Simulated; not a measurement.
# C₇H₇F₆GaO₂: single-point calculation

C₇H₇F₆GaO₂ (GaMe2(hfac)), computed with RKS PBE0-D4/def2-TZVP.

The geometry comes from this level: PBE-D4/def2-SVP. Figures and captions count atoms from 1; the log counts them from 0 in places.

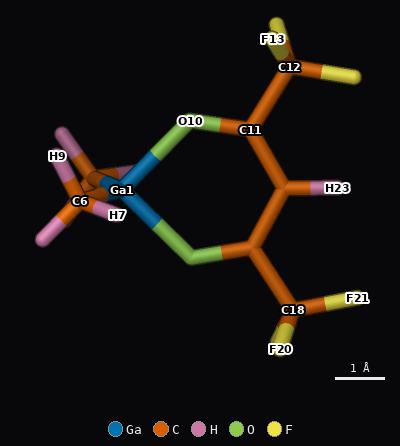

The structure (stick view, seen at a tilt; atoms are numbered from 1 in the order of the input). Sticks mark near contacts. Bond lengths as drawn: C–C 1.41 to 1.54 Å, C–F 1.35 Å, C–Ga 1.96 to 1.97 Å, C–H 1.09 to 1.11 Å, C–O 1.27 Å and Ga–O 2.02 Å.

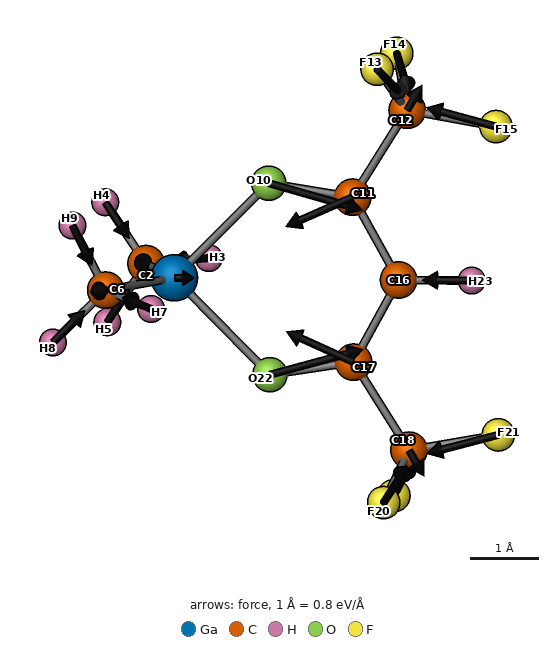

Forces on the atoms as black arrows (ball-and-stick view, seen on its broad side; atoms are numbered from 1 in the order of the input); the smallest are left out. The largest act on O10, O22 (1.17 eV/Å); F21 (0.89 eV/Å); C11, C17 (0.89 eV/Å); F15 (0.87 eV/Å), among others. The geometry is not a stationary point of this energy.

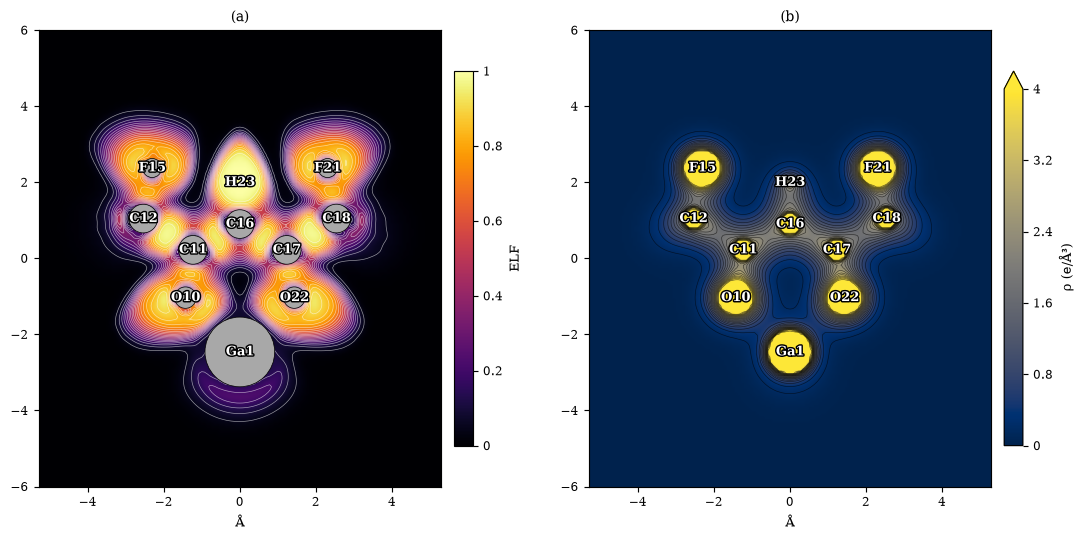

(a) ELF; (b) electron density on the plane of atoms C16, C17 and O22. Grey discs, where drawn, cover atomic cores. C–O (1.27 Å): ρ at the midpoint is about 2.9 e/Å³; the ELF peaks at about 0.85 between the atoms; a multiple bond by its length, whose ELF region spreads away from the axis.

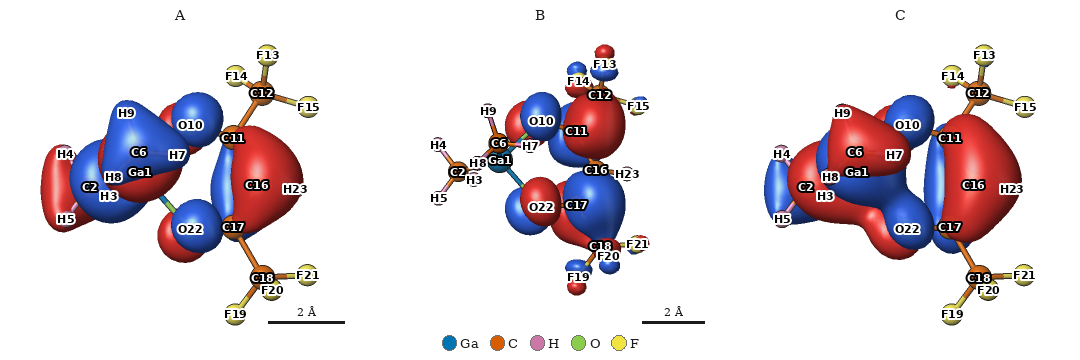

Three frontier orbitals at ±0.08 Å⁻³ᐟ² (red and blue are the two phases). C is the HOMO−1 (−8.57 eV). Its weight (Hirshfeld) is mainly on C16 (20 %), C6 (15 %), Ga1 (10 %) and C2 (10 %). A is the HOMO (−7.70 eV). Its weight (Hirshfeld) is mainly on C2 (15 %), C6 (15 %), C16 (15 %), Ga1 (10 %) and O10 (10 %). B is the LUMO (−3.14 eV). Its weight (Hirshfeld) is mainly on C17 (25 %), C11 (25 %), O10 (15 %) and O22 (15 %). The HOMO–LUMO gap is 4.56 eV between the orbital energies.

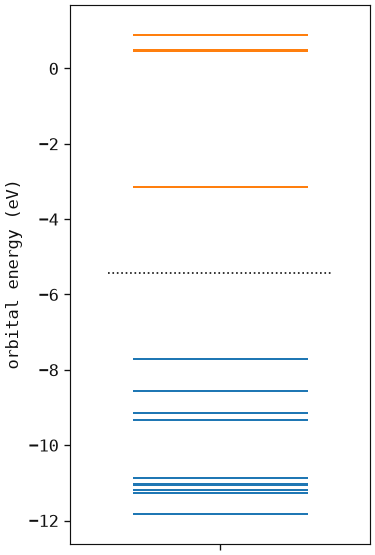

Orbital energies near the frontier; the dotted line parts filled from empty levels, and levels within 0.02 eV of each other stand side by side. Highest filled −7.70 eV, lowest empty −3.14 eV, 4.56 eV apart.

These pictures come from the run below.

**Input**
```yaml
crystal:
  periodic: [false, false, false]
  atoms:
    - {symbol: Ga, position_ang: [1.327145, -0.052667, 1.044308]}
    - {symbol: C, position_ang: [0.729274, -0.022808, 2.916494]}
    - {symbol: H, position_ang: [-0.375982, 0.033306, 2.965818]}
    - {symbol: H, position_ang: [1.148387, 0.853401, 3.450241]}
    - {symbol: H, position_ang: [1.057182, -0.938355, 3.448128]}
    - {symbol: C, position_ang: [3.050644, -0.116169, 0.102945]}
    - {symbol: H, position_ang: [2.891872, -0.302677, -0.978046]}
    - {symbol: H, position_ang: [3.698097, -0.920288, 0.507394]}
    - {symbol: H, position_ang: [3.586979, 0.848083, 0.216348]}
    - {symbol: O, position_ang: [0.280460, 1.418826, 0.134298]}
    - {symbol: C, position_ang: [-0.727895, 1.258552, -0.622328]}
    - {symbol: C, position_ang: [-1.326544, 2.588770, -1.130076]}
    - {symbol: F, position_ang: [-0.393098, 3.280657, -1.810026]}
    - {symbol: F, position_ang: [-1.730388, 3.334563, -0.083978]}
    - {symbol: F, position_ang: [-2.385996, 2.396639, -1.944484]}
    - {symbol: C, position_ang: [-1.320329, 0.047584, -1.026120]}
    - {symbol: C, position_ang: [-0.824165, -1.204721, -0.618408]}
    - {symbol: C, position_ang: [-1.513038, -2.485377, -1.139101]}
    - {symbol: F, position_ang: [-1.879696, -3.264158, -0.104597]}
    - {symbol: F, position_ang: [-0.653204, -3.179728, -1.910871]}
    - {symbol: F, position_ang: [-2.612704, -2.212990, -1.874159]}
    - {symbol: O, position_ang: [0.164017, -1.440868, 0.144971]}
    - {symbol: H, position_ang: [-2.191007, 0.080415, -1.688752]}
basis:
  gaussian: {orbitals: def2-TZVP, fitting: {mean_field: def2-universal-jkfit}, initial_orbitals: start.molden}
hamiltonian: {xc: pbe0, dispersion: d4}
scf: {omitted_lower_state_checks: [starts]}
output: {forces: true, orbitals: {seedname: orbitals}}
```

Launched with:
```bash
dft run in.yaml --threads 2 --pin off --events-out ev --progress --plain --max-ram 32768MiB --backend cuda --devices 0, --max-vram 18GiB
```

**Log**
```
Functional definition: PBE0
  name "PBE0"
  cite "Adamo & Barone, J. Chem. Phys. 110, 6158 (1999) doi:10.1063/1.478522"
  cite "Perdew, Burke & Ernzerhof, Phys. Rev. Lett. 77, 3865 (1996) doi:10.1103/PhysRevLett.77.3865"
  parent pbe
  parameter a = 0.25
  parameter kappa = 0.804
  parameter beta = 0.06672455060314922
  exchange = (1 - a)*pbe_x(kappa = kappa, mu = beta*pi^2/3) + a*exact_x
  correlation = pbe_c(beta = beta)
these checks for a lower state are left out or cut short: starts
1533 factors; integrals over basis functions are off by at most 1.6e0 eV
mean field evaluation 1: about -80110.6186 eV, gradient 3.6e2 eV
mean field evaluation 2: about -80124.4529 eV, gradient 1.3e1 eV
mean field evaluation 4: about -80124.8190 eV, gradient 3.6e-1 eV
mean field evaluation 8: about -80124.8197 eV, gradient 1.4e-5 eV
mean field -80124.81970895 eV, -2944.5328137506 hartree, gradient 1.4e-5 eV, S^2 0.000000; 0 other end points of the search recorded, 0 dependent functions left out
the calculation of the forces begins
reference -80124.81974664 eV, -2944.5328151355 hartree; 75, 75 occupied and 480, 480 virtual orbitals, 1533 factors
Total energy: -80125.42407377 eV, -2944.5550237478 hartree
Atom 0 at     1.327145    -0.052667     1.044308 Å, force    -0.196763     0.008046    -0.153027 eV/Å
Atom 1 at     0.729274    -0.022808     2.916494 Å, force    -0.076434     0.002751     0.310324 eV/Å
Atom 2 at    -0.375982     0.033306     2.965818 Å, force     0.534604    -0.027062    -0.013103 eV/Å
Atom 3 at     1.148387     0.853401     3.450241 Å, force    -0.210719    -0.424260    -0.243128 eV/Å
Atom 4 at     1.057182    -0.938355     3.448128 Å, force    -0.166778     0.444185    -0.241467 eV/Å
Atom 5 at     3.050644    -0.116169     0.102945 Å, force     0.303763    -0.003493    -0.146506 eV/Å
Atom 6 at     2.891872    -0.302677    -0.978046 Å, force     0.091589     0.095653     0.541829 eV/Å
Atom 7 at     3.698097    -0.920288     0.507394 Å, force    -0.312724     0.405348    -0.217619 eV/Å
Atom 8 at     3.586979     0.848083     0.216348 Å, force    -0.252005    -0.487873    -0.066790 eV/Å
Atom 9 at     0.280460     1.418826     0.134298 Å, force    -0.918017    -0.280988    -0.668810 eV/Å
Atom 10 at    -0.727895     1.258552    -0.622328 Å, force     0.643273    -0.385661     0.477607 eV/Å
Atom 11 at    -1.326544     2.588770    -1.130076 Å, force    -0.133778     0.314820    -0.109021 eV/Å
Atom 12 at    -0.393098     3.280657    -1.810026 Å, force    -0.615816    -0.382727     0.390616 eV/Å
Atom 13 at    -1.730388     3.334563    -0.083978 Å, force     0.211385    -0.409341    -0.674502 eV/Å
Atom 14 at    -2.385996     2.396639    -1.944484 Å, force     0.674924     0.196056     0.515540 eV/Å
Atom 15 at    -1.320329     0.047584    -1.026120 Å, force     0.009996    -0.001888    -0.002109 eV/Å
Atom 16 at    -0.824165    -1.204721    -0.618408 Å, force     0.655411     0.336267     0.500665 eV/Å
Atom 17 at    -1.513038    -2.485377    -1.139101 Å, force    -0.157431    -0.312615    -0.116205 eV/Å
Atom 18 at    -1.879696    -3.264158    -0.104597 Å, force     0.187335     0.448876    -0.692688 eV/Å
Atom 19 at    -0.653204    -3.179728    -1.910871 Å, force    -0.580714     0.388448     0.457506 eV/Å
Atom 20 at    -2.612704    -2.212990    -1.874159 Å, force     0.710191    -0.254763     0.473747 eV/Å
Atom 21 at     0.164017    -1.440868     0.144971 Å, force    -0.883149     0.347722    -0.689731 eV/Å
Atom 22 at    -2.191007     0.080415    -1.688752 Å, force     0.481858    -0.017500     0.366873 eV/Å
Dipole moment:     0.108249    -0.003806     0.099702 e Å
Checks for a lower state left out: starts
```

**Summary**

| quantity | value |
| --- | --- |
| outcome | converged |
| total energy | −80125.4241 eV |
| mean-field energy | −80124.8197 eV |
| dispersion energy | −0.6043 eV |
| SCF solution under orbital rotations | stable |
| HOMO | −7.70 eV |
| LUMO | −3.14 eV |
| largest force (length of the vector) | 1.173 eV/Å |
| dipole moment | 0.71 D |
| hardware | 2 CPU threads and a GPU, shared host |
| wall time | 9.5 s (CPU time 9.3 s) |
| peak memory | 1.1 GiB |

Hardware used: one NVIDIA H100 GPU, with 2 threads of AMD EPYC 7R13. The machine and GPU were shared with other jobs. The program was a development build.
